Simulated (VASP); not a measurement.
# The band structure of AlN under strain

AlN, hexagonal, space group P6₃mc (No. 186), with a = 3.113 Å and c = 4.981 Å. An LDA calculation by VASP (10 × 10 × 6 k-points). Changes of the cell edges count from the unstrained cell. Each panel has its zero at its own valence-band top.

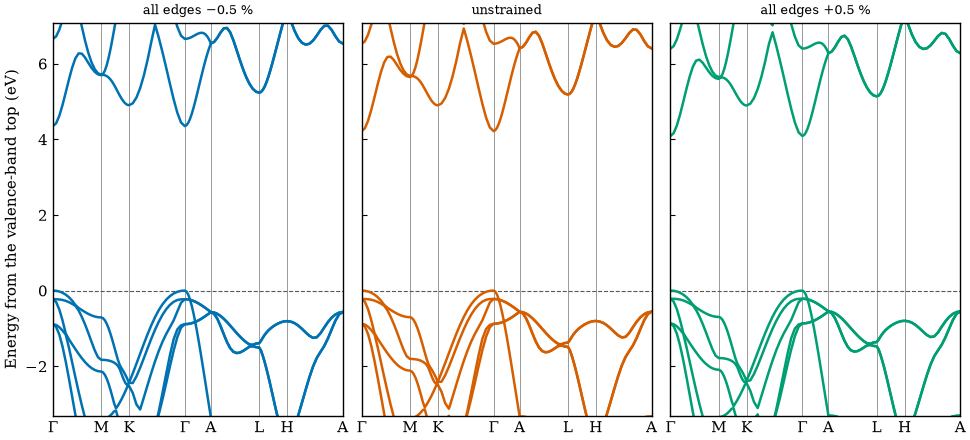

```
            cell  gap on the path (eV)  smallest vertical gap (eV)  valence top  conduction bottom
all edges −0.5 %                  4.35                        4.35            Γ                  Γ
      unstrained                  4.22                        4.22            Γ                  Γ
all edges +0.5 %                  4.09                        4.09            Γ                  Γ
```

The gap on this path is largest at all edges −0.5 %, 4.35 eV, and smallest at all edges +0.5 %, 4.09 eV. Gaps from LDA tend to fall short of measured ones, often by a third or more.

Wall times of the underlying runs (VASP, SCF and bands, LDA, AlN, 4 atoms, k-mesh 10×10×6, cutoff 520 eV): 3 runs, 30 to 32 s each, on 4 MPI ranks of AMD EPYC 7R43 (Zen 3), shared host.
